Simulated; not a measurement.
# CdS (P6_3mc):I_S, thermodynamic levels from a 72-atom cell, part 2 of 2

Wanted: the transition levels of a substitutional impurity in CdS (P6_3mc), from a cell of 72 host atoms with 1 S taken out and 1 I put in.

Place-levels on r2SCAN runs: charge-transition levels and formation energies with image-charge correction and potential alignment at the atomic sites; PAW set soft_1.

So far: Starting point; The runs of each charge state; Placing the levels, r2SCAN.

### 3. Placing the levels, r2SCAN (continued)

Levels between the charges placed, in eV above the valence top:

```
        gap (eV)  (+1/0)  (0/−1)
r2SCAN      1.63    1.64    1.64
```

Corrections by state:

```
charge  moment (μB)  image terms and alignment (eV)  band filling (eV)                                ε used  over the lowest of its charge, as the program ranks them, band filling apart (eV)
    +1          0.0                           0.284                  -  principal values (9.82, 9.82, 10.49)                                                                              0.000
     0          1.0                           0.000             -0.667                                     -                                                                              0.000
    −1          0.0                          -0.084             -1.534  principal values (9.82, 9.82, 10.49)                                                                              0.000
    −1          2.0                          -0.048                  -  principal values (9.82, 9.82, 10.49)                                                                              0.683
```

The charged structures listed were also run neutral, and place-levels reads from each pair, by the potential or the spins, how wide the charge is by which they differ; that can be the carrier of either run.

```
charge  rms radius (Å)  spread where it is widest against the cell (Å)  wide from (Å)  reading
    +1             9.2                                            5.15           1.87     wide
    −1             9.1                                            5.09           1.87     wide
```

The neutral runs of these pairs need not share the spin of the lowest neutral state, and very wide values only mean spread over the cell.

From the program's caveats on the states, each cut to its opening words:

- charge +1: it parts from the run at its places by a charge that spreads by about 5.2 Å along one vector (1.9 Å or more is wide), by its potential at epsilon [6.29, 6.29, [...]
- charge +1, 0 (1 μB): its displacements don't fall off away from the defect: farther atoms stand 0.024 Å off the host's places
- charge 0 (1 μB): a band-filling correction moves a carrier to the host's band edge, which changes its energy by -0.667 eV
- charge 0 (1 μB): its moments are held at its close (magnetization.spin_locking), by a field of 0.212 eV a Bohr magneton, and its energy and levels are of the state that this [...]
- charge 0 (1 μB), −1 (2 μB): flagged: stability check not made
- charge −1: it parts from the run at its places by a charge that spreads by about 5.1 Å along one vector (1.9 Å or more is wide), by its potential at epsilon [6.29, 6.29, [...]
- charge −1: a band-filling correction moves a carrier to the host's band edge, which changes its energy by -1.534 eV
- charge −1: its alignment with the host at atomic sites is doubtful: the mean over the far sites moves by -0.0693 eV from their farther parts to their nearer, more than [...]
- charge −1: its displacements don't fall off away from the defect: farther atoms stand 0.023 Å off the host's places
- charge −1 (2 μB): it parts from the run at its places by a charge that spreads by about 3.5 Å along one vector (1.9 Å or more is wide), by its potential at epsilon [6.29, 6.29, [...]
- charge −1 (2 μB): its displacements don't fall off away from the defect: farther atoms stand 0.027 Å off the host's places
- charge −1 (2 μB): its moments are held at its close (magnetization.spin_locking), by a field of 0.313 eV a Bohr magneton, and its energy and levels are of the state that this [...]

The host's formation energy from the elements is -0.809 eV per atom; it sets how far the chemical potentials can move.

Limit set by the element alone; other compounds of these elements are not counted. Chemical potentials from the elements' reference states: Cd 0.00 eV, S -1.62 eV, I 0.00 eV. Formation energy by charge state (Cd-rich; gap 1.63 eV):

```
charge  at valence top (eV)  at conduction bottom (eV)  correction included (eV)
    +1                -2.10                      -0.47                      0.28
     0                -0.45                      -0.45                     -0.67
    −1                 1.19                      -0.44                     -1.62
```

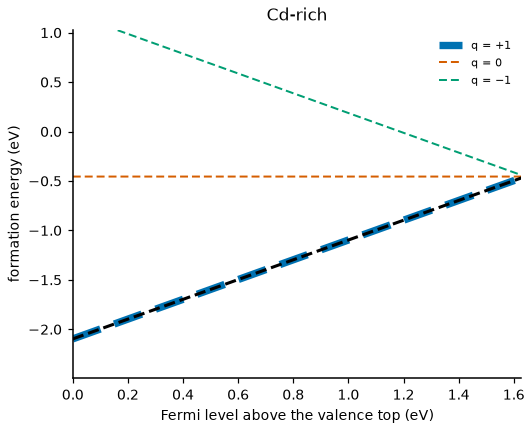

Formation energy against Fermi level; the thick line follows the lowest charge state.

Limit set by the element alone; other compounds of these elements are not counted. Chemical potentials from the elements' reference states: S 0.00 eV, Cd -1.62 eV, I 0.00 eV. Formation energies (S-rich), with the Fermi level at the valence top and at the conduction bottom (gap 1.63 eV):

```
charge  at valence top (eV)  at conduction bottom (eV)  correction included (eV)
    +1                -0.48                       1.15                      0.28
     0                 1.16                       1.16                     -0.67
    −1                 2.80                       1.18                     -1.62
```

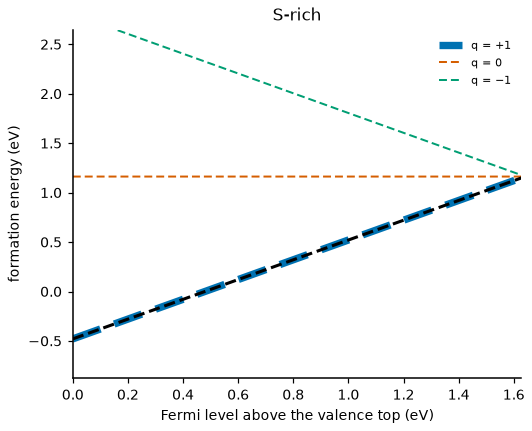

Formation energy against Fermi level; the thick line follows the lowest charge state.

### 4. The same at the relaxations' own k-points

The relaxations' own energies give the levels at their sampling, for comparison.

The input, levels.relax_mesh.yaml:

```yaml
host:
  run: host.relax.run
states: [qm1.relax.run, q0_M1.relax.run, qp1.relax.run, qm1_M2.relax.run]
chemical_potentials:
  S:
    energy: -905.804739
    dataset: "<sha256 of the dataset>"
  I:
    energy: -7528.116164
    dataset: "<sha256 of the dataset>"
```

Started as:

```
dft place-levels levels.relax_mesh.yaml -- --threads 32 --pin off --max-ram 56524MiB
```

The log of the run:

```text
[...]
formation energy of charge +1: -0.504 eV with the Fermi level at the valence edge
formation energy of charge 0: +1.145 eV with the Fermi level at the valence edge
formation energy of charge -1: +2.791 eV with the Fermi level at the valence edge
  edges by r2scan, gap 1.632 eV; the host is sampled to repeats of 18.42 Å
[... the lines on each state left out ...]
```

Elapsed: 0.12 s, on 32 threads of Arm Neoverse V2, shared host.

Levels between neighbouring charges, in eV above the valence top:

```
                        gap (eV)  (+1/0)  (0/−1)
one point at (¼, ¼, ¼)      1.63    1.65    1.65
  a 2×2×2 shifted mesh      1.63    1.64    1.64
```

Going from one point at (¼, ¼, ¼) to a 2×2×2 shifted mesh moves formation energies against the elements by up to 0.02 eV; band-filling terms, which differ between samplings, are in these energies.

### 5. Results

```
gap of the host                                                          : 1.63 eV (r2SCAN)
level (plus 1/0)                                                         : 1.64 eV above the valence top, past the conduction bottom (2.31 eV above the valence top without the band-filling term)
level (0/minus 1)                                                        : 1.64 eV above the valence top, past the conduction bottom (2.51 eV above the valence top without the band-filling term)
lowest of the charges placed, just above the valence top (0.02 eV)       : +1
lowest of the charges placed, just below the conduction bottom (0.02 eV) : +1
lowest formation energy at mid-gap of the charges run, Cd-rich           : -1.28 eV
lowest formation energy at mid-gap of the charges run, S-rich            : 0.33 eV
```

**Reading.** Of the charges placed (−1, 0 and +1), +1 is the lowest from 0.02 eV above the valence top to 0.02 eV below the conduction bottom, a gap of 1.63 eV. Charges above +1 were not placed, so these runs say nothing of levels that involve them. States placed: +1 at 0 μB; 0 at 1 μB; −1 at 0 μB and 2 μB. Other spin states or structures, where not listed, weren't placed. The program finds carriers beyond a band edge of the host and adds a band-filling term at charge −1 (-1.53 eV) and 0 (-0.67 eV); steps to such a charge show no bound level, and a defect level inside a band would be read the same way. I is taken at its element; compounds, which aren't counted here, bound the chemical potentials and would shift these formation energies. The lowest formation energy (Cd-rich) is negative across the gap, so the defect would form by itself: these chemical potentials lie beyond what competing compounds allow, or the host is unstable against it. Going from one point at (¼, ¼, ¼) to a 2×2×2 shifted mesh moves formation energies against the elements by up to 0.02 eV; band-filling terms, which differ between samplings, are in these energies. The program doubts the alignment of potentials for at least one state, a sign that the cell is small. Keep in mind: r2SCAN makes the gap too small and tends to spread out bound carriers; spin–orbit coupling, which can matter with heavy atoms, is left out.

[Logs are printed without paths, hosts, clocks, repeated set-up lines and the standing remarks that a program may print on its own settings, such as how far it seeks lower states.]

[Hosts, paths, dates, database ids (printed as entryN), source tags and the programs' standing remarks are cut or masked in the printed files.]

[Where a table of states has a column of steps, it counts the stored structures, which are thinned; the runs took as many ionic steps or more.]

[A defect's name tells the site on which it was built; relaxed atoms can leave that site.]

[For some hosts the program warned that the k-mesh of the response run may be too coarse for force constants and the static dielectric constant; such warnings are not shown here.]
